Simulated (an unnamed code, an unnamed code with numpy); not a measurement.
# SnO2: band edges, effective masses and transport, part 3 of 3

How do electrons and holes move in SnO2? Find the band edges, their curvature and the transport coefficients against doping.

unnamed code; DFT PBEsol, scalar-relativistic, plane waves, PAW; PAW set soft_1.

So far. Step 5 (Bands over the whole zone): On this path the gap is indirect, 1.55 eV, with the valence top at P and the conduction bottom at Γ. The least direct gap is 1.92 eV. Step 8 (Curvature at the band edges): The refined gap is 1.541 eV, 4 meV under the value on the ground-state mesh, which misses an extremum.

## 9. Boltzmann transport at constant relaxation time

Boltzmann transport with one relaxation time: doping only moves the chemical potential, and τ drops out of the Seebeck and Hall coefficients.

This step: DFT PBEsol, scalar-relativistic, plane waves, PAW; PAW set soft_1 (unnamed code with numpy post-processing).

This step gave:

| Property | Result |
| --- | --- |
| hole density-of-states mass at 300 K | 13.3 m_e, all valleys |
| electron density-of-states mass at 300 K | 0.218 m_e, all valleys; rough where light |
| gap used | 1.541 eV |

Rigid bands, constant relaxation time; rows that the mesh does not resolve are left out; y agrees with x. Transport, by row, the first 40 of 46 rows:

```
T (K)  doping (cm^-3, + holes)  mu - E_VBM (eV)  S x (uV/K)  S z (uV/K)  sigma/tau x (1/(Ω m s))  sigma/tau z (1/(Ω m s))  kappa_e/tau x (W/(m K s))  kappa_e/tau z (W/(m K s))  S² sigma/tau x (W/(m K² s))  S² sigma/tau z (W/(m K² s))  R_H, B along z (cm³/C)  Lorenz number (1e-8 V²/K²)  conductivity mass (m_e)  minority/majority carriers  mean S with tau ~ 1/DOS (uV/K)
  300                 -1.00e21            2.693        -9.7        -8.8                  6.81e19                  6.48e19                    4.94e14                    4.73e14                       6.35e9                       5.01e9                -0.00622                        2.42                    0.421                    7.10e-46                            -1.6
  300                 -3.00e20            2.148       -17.6       -16.6                  2.61e19                  2.70e19                    1.89e14                    1.96e14                       8.13e9                       7.45e9                 -0.0208                        2.42                     0.32                    3.30e-36                            -6.5
  300                 -1.00e20            1.861       -33.9       -33.2                  1.00e19                  1.08e19                    7.21e13                    7.73e13                      1.15e10                      1.19e10                 -0.0624                        2.39                    0.273                    6.70e-31                           -17.2
  300                 -3.00e19            1.691       -68.4       -68.8                  3.35e18                  3.61e18                    2.27e13                    2.45e13                      1.57e10                      1.71e10                  -0.208                        2.26                    0.246                    1.60e-27                           -40.9
  300                 -1.00e19            1.609      -124.4      -125.5                  1.18e18                  1.26e18                    7.35e12                    7.88e12                      1.83e10                      1.99e10                  -0.625                        2.08                    0.233                    1.20e-25                           -85.4
  300                 -3.00e18            1.556      -209.4      -210.5                  3.64e17                  3.87e17                    2.11e12                    2.25e12                      1.60e10                      1.72e10                   -2.08                        1.93                    0.227                    3.00e-24                          -162.5
  300                 -1.00e18             1.52      -297.9      -299.1                  1.23e17                  1.30e17                    6.87e11                    7.34e11                      1.09e10                      1.16e10                   -6.25                        1.87                    0.225                    3.50e-23                          -248.1
  300                 -1.00e17            1.458      -493.4      -494.7                  1.23e16                  1.30e16                    6.80e10                    7.26e10                       3.00e9                       3.19e9                   -62.5                        1.85                    0.224                    4.00e-21                          -442.2
  300                  1.00e17           0.2433       992.8         985                  8.88e14                  2.66e14                     4.10e9                     1.16e9                       8.75e8                       2.58e8                    56.8                        1.53                     4.14                    4.00e-21                             984
  300                  1.00e18           0.1837       794.4       786.6                  8.88e15                  2.66e15                    4.10e10                    1.16e10                       5.60e9                       1.65e9                    5.68                        1.53                     4.14                    4.00e-23                           785.6
  300                  3.00e18           0.1553       699.7         692                  2.66e16                  7.98e15                    1.23e11                    3.47e10                      1.30e10                       3.82e9                    1.89                        1.53                     4.14                    4.50e-24                           690.9
  300                  1.00e19           0.1241         596       588.2                  8.88e16                  2.66e16                    4.11e11                    1.16e11                      3.15e10                       9.20e9                   0.568                        1.53                     4.14                    4.00e-25                           587.2
  300                  3.00e19           0.0955       501.3       493.5                  2.66e17                  7.98e16                    1.23e12                    3.48e11                      6.69e10                      1.94e10                   0.189                        1.53                     4.14                    4.40e-26                           492.5
  300                  1.00e20           0.0637       397.7       389.9                  8.87e17                  2.65e17                    4.14e12                    1.17e12                      1.40e11                      4.03e10                  0.0567                        1.54                     4.14                    3.90e-27                           388.9
  300                  3.00e20           0.0334       303.3       295.4                  2.66e18                  7.92e17                    1.27e13                    3.56e12                      2.45e11                      6.91e10                  0.0188                        1.58                     4.15                    4.00e-28                           294.4
  300                  1.00e21          -0.0048       201.1         193                  8.82e18                  2.59e18                    4.47e13                    1.26e13                      3.57e11                      9.65e10                 0.00552                        1.68                     4.18                    2.70e-29                           192.1
  600                 -3.00e20            2.143       -35.9       -33.6                  2.59e19                  2.68e19                    3.71e14                    3.81e14                      3.34e10                      3.01e10                 -0.0208                        2.38                    0.322                    8.80e-18                           -13.4
  600                 -1.00e20            1.853       -66.7       -65.2                  9.93e18                  1.07e19                    1.36e14                    1.44e14                      4.41e10                      4.53e10                 -0.0626                        2.27                    0.277                    7.30e-15                           -35.6
  600                 -3.00e19            1.675      -125.5      -125.5                  3.26e18                  3.52e18                    4.07e13                    4.35e13                      5.13e10                      5.54e10                  -0.209                        2.08                    0.253                    7.60e-13                           -83.6
  600                 -1.00e19            1.578      -201.1      -201.8                  1.13e18                  1.22e18                    1.32e13                    1.41e13                      4.57e10                      4.95e10                  -0.627                        1.94                    0.243                    1.50e-11                          -152.2
  600                 -3.00e18              1.5        -297      -297.9                  3.45e17                  3.70e17                    3.89e12                    4.16e12                      3.05e10                      3.28e10                   -2.09                        1.88                    0.239                    2.20e-10                          -244.6
  600                 -1.00e18            1.439      -389.3      -390.3                  1.16e17                  1.24e17                    1.29e12                    1.38e12                      1.75e10                      1.89e10                   -6.27                        1.86                    0.238                     2.20e-9                          -335.8
  600                 -1.00e17            1.318      -586.7      -587.7                  1.16e16                  1.24e16                    1.28e11                    1.37e11                       3.99e9                       4.29e9                   -62.7                        1.85                    0.237                     2.30e-7                          -532.6
  600                  1.00e17           0.5269        1058        1053                  8.72e14                  2.46e14                     7.83e9                     2.28e9                       9.76e8                       2.73e8                    47.6                         1.5                     4.25                     2.30e-7                            1039
  600                  1.00e18           0.4079       859.6       854.2                  8.72e15                  2.46e15                    7.82e10                    2.27e10                       6.44e9                       1.80e9                    4.76                         1.5                     4.25                     2.30e-9                             844
  600                  3.00e18            0.351       764.9       759.6                  2.62e16                  7.39e15                    2.35e11                    6.80e10                      1.53e10                       4.27e9                    1.59                         1.5                     4.25                    2.50e-10                           749.3
  600                  1.00e19           0.2887       661.2       655.8                  8.72e16                  2.46e16                    7.82e11                    2.27e11                      3.81e10                      1.06e10                   0.476                         1.5                     4.25                    2.30e-11                           645.6
  600                  3.00e19           0.2318       566.5       561.2                  2.62e17                  7.39e16                    2.35e12                    6.80e11                      8.40e10                      2.33e10                   0.159                         1.5                     4.25                    2.50e-12                           550.9
  600                  1.00e20           0.1689       462.8       457.5                  8.72e17                  2.46e17                    7.84e12                    2.27e12                      1.87e11                      5.15e10                  0.0475                         1.5                     4.25                    2.30e-13                           447.2
  600                  3.00e20           0.1103       368.3       363.2                  2.61e18                  7.36e17                    2.37e13                    6.87e12                      3.55e11                      9.71e10                  0.0157                        1.52                     4.25                    2.40e-14                           352.5
  600                  1.00e21           0.0416       265.2       260.6                  8.70e18                  2.43e18                    8.08e13                    2.34e13                      6.12e11                      1.65e11                 0.00459                        1.55                     4.26                    1.90e-15                           248.9
  900                 -3.00e20            2.135       -53.6       -50.3                  2.57e19                  2.64e19                    5.37e14                    5.48e14                      7.38e10                      6.70e10                 -0.0209                        2.31                    0.326                    1.60e-11                           -21.2
  900                 -1.00e20            1.839       -96.7       -94.4                  9.76e18                  1.04e19                    1.90e14                    1.99e14                      9.12e10                      9.29e10                 -0.0627                        2.15                    0.282                     2.20e-9                           -55.3
  900                 -3.00e19            1.647      -169.5      -168.6                  3.16e18                  3.40e18                    5.67e13                    5.98e13                      9.08e10                      9.66e10                  -0.209                        1.98                    0.261                     8.50e-8                          -119.9
  900                 -1.00e19             1.53      -252.6      -252.2                  1.08e18                  1.17e18                    1.86e13                    1.97e13                      6.92e10                      7.42e10                  -0.629                         1.9                    0.253                     1.20e-6                          -198.7
  900                 -3.00e18            1.424      -351.8      -351.7                  3.29e17                  3.54e17                    5.55e12                    5.85e12                      4.08e10                      4.38e10                    -2.1                        1.86                     0.25                     1.50e-5                          -296.1
  900                 -1.00e18            1.335      -445.1      -445.1                  1.10e17                  1.18e17                    1.85e12                    1.95e12                      2.18e10                      2.34e10                   -6.29                        1.85                     0.25                     1.40e-4                          -388.8
  900                 -1.00e17            1.156      -639.5      -641.1                  1.12e16                  1.20e16                    2.34e11                    2.11e11                       4.58e9                       4.94e9                   -61.9                        2.19                    0.249                       0.014                          -585.2
  900                  1.00e17           0.8261       761.6       212.4                  1.01e15                  4.06e14                    5.44e11                    3.99e11                       5.83e8                     18300000                   -80.4                        68.4                     3.55                       0.014                          -916.8
  900                  1.00e18           0.6486       891.9       880.4                  8.37e15                  2.34e15                    1.67e11                    1.00e11                       6.66e9                       1.82e9                     3.9                        2.53                     4.43                     1.50e-4                           142.8
```

Mean of the diagonal. Seebeck coefficient against p-type doping:

```
p-type doping (cm^-3)  300 K (μV/K)  600 K (μV/K)  900 K (μV/K)
               1.0e17           990          1056           579
               1.0e18           792           858           888
               3.0e18           697           763           800
               1.0e19           593           659           698
               3.0e19           499           565           603
               1.0e20           395           461           499
               3.0e20           301           367           405
               1.0e21           198           264           301
```

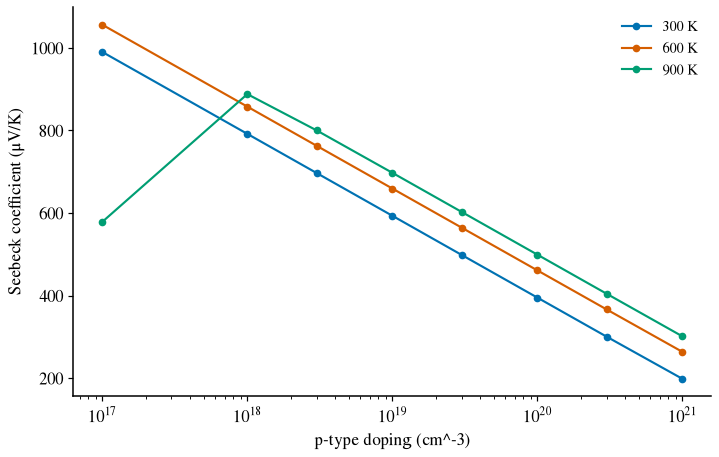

Seebeck coefficient, plotted against p-type doping.

The density of states has structure finer than the step of the table below, so its rows give means over 0.25 eV, whole bins alone (the curve runs from -1.5 to 3.04 eV). Peaks (eV: height): -1.320: 5.96, -1.180: 6.85, -0.800: 12.2, -0.500: 11.3, -0.380: 12.3.

Table of density of states by energy, zero at the valence-band maximum; means over each step:

```
energy (eV)  density of states (states/eV/cell)
      -1.25                                5.28
      -1.00                                5.46
      -0.75                                10.2
      -0.50                                9.33
      -0.25                                7.23
       0.00                                2.21
       0.25                                   0
       0.50                                   0
       0.75                                   0
       1.00                                   0
       1.25                                   0
       1.50                             0.00384
       1.75                              0.0314
       2.00                              0.0566
       2.25                              0.0841
       2.50                               0.116
       2.75                               0.152
```

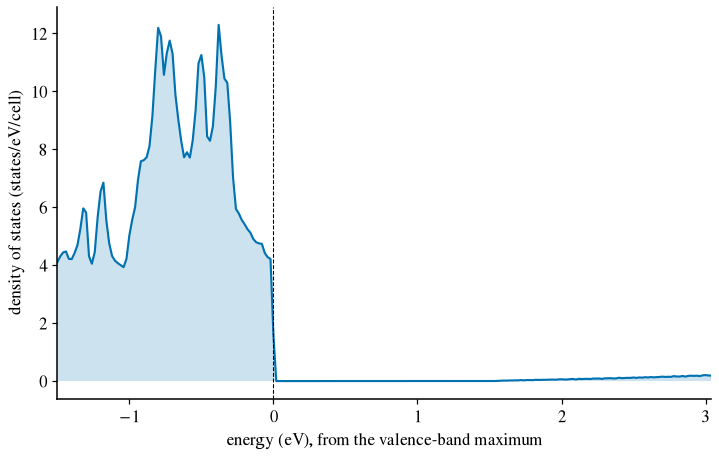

Density of states, plotted against energy.

Settings: bands on 12×12×12 points, 1024 star functions (5 a point), sums on 77×77×99; no shift of the gap.

The thermal density-of-states mass of electrons, 0.22 mₑ, agrees with 0.22 mₑ from the curvature and the valley count.

## 10. Results

```yaml
gap: 1.541 eV, indirect
valence_band_maximum: k = (0.17, 0.17, 0.28)
conduction_band_minimum: Γ
electron_masses_m: 0.202, 0.225, 0.225
hole_masses_m: 2.29, 2.67, 21.3
hole_valleys: 8
seebeck_coefficient_at_300_k_n_type_1e19_cm_minus3_x_y_z: -124, -124, -126 µV/K
seebeck_coefficient_at_300_k_p_type_1e19_cm_minus3_x_y_z: 596, 596, 588 µV/K
```

SnO2 has an indirect gap of 1.54 eV at this level, from k = (0.17, 0.17, 0.28) to Γ, with conductivity masses of 0.22 mₑ (from the curvature) for electrons and 3.5 mₑ for holes. The conduction valley is nearly isotropic. At 1e20 cm⁻³ and 300 K the power factor over τ is larger for holes, by a factor of 9.2; equal relaxation times are assumed, which favours heavy bands. Between 1e17 and 1e18 cm⁻³ the Seebeck coefficient of holes falls by 198 µV/K, the (k/e) ln 10 = 198 µV/K a decade of a non-degenerate gas. At 300 K and 1e18 cm⁻³ the holes give a Lorenz number of 1.53e-8 V²/K², against 1.86e-8 for one parabolic band: bands that are flat along one direction or narrow against kT pull it down (1.49e-8 in two dimensions). Holes this heavy tend to trap themselves as small polarons, for which band transport fails. Semilocal functionals usually give gaps that are too small, and light masses that are too light along with them. Spin–orbit coupling is left out, which can shift and split bands of the heavier elements. A valley off the symmetry points is so flat that its masses mean little at room temperature. The PAW files were made for PBE, whichever functional acts on the valence electrons.

Wall times in the study that this comes from, which may hold more runs than are used here (unnamed code, PBEsol, SnO2, 6 atoms, cutoff 600 eV), all on 4 threads of Arm Neoverse V1, shared host:

| run | k-mesh | dense mesh | runs | wall time |
| --- | --- | --- | --- | --- |
| SCF | 6×6×6 | – | 1 | 2.7 s |
| cell relaxation | 8×8×8 | – | 2 | 18 to 28 s each |
| SCF, dense-mesh levels and bands, from a saved state | 8×8×8 | 12×12×12 | 1 | 15 s |
| SCF and states at listed k-points, from a saved state | 8×8×8 | – | 3 | 5.2 to 13 s each |

Each time is that of one step. Some steps read the files of earlier runs, which need not all be listed here.

[Launcher and loader lines and one remark on files are left out of these logs.]

[Logs are printed without paths, hosts, clocks, repeated set-up lines and the standing remarks that a program may print on its own settings, such as how far it seeks lower states.]

[Hosts, paths, dates, database ids (printed as entryN), source tags and the programs' standing remarks are cut or masked in the printed files.]
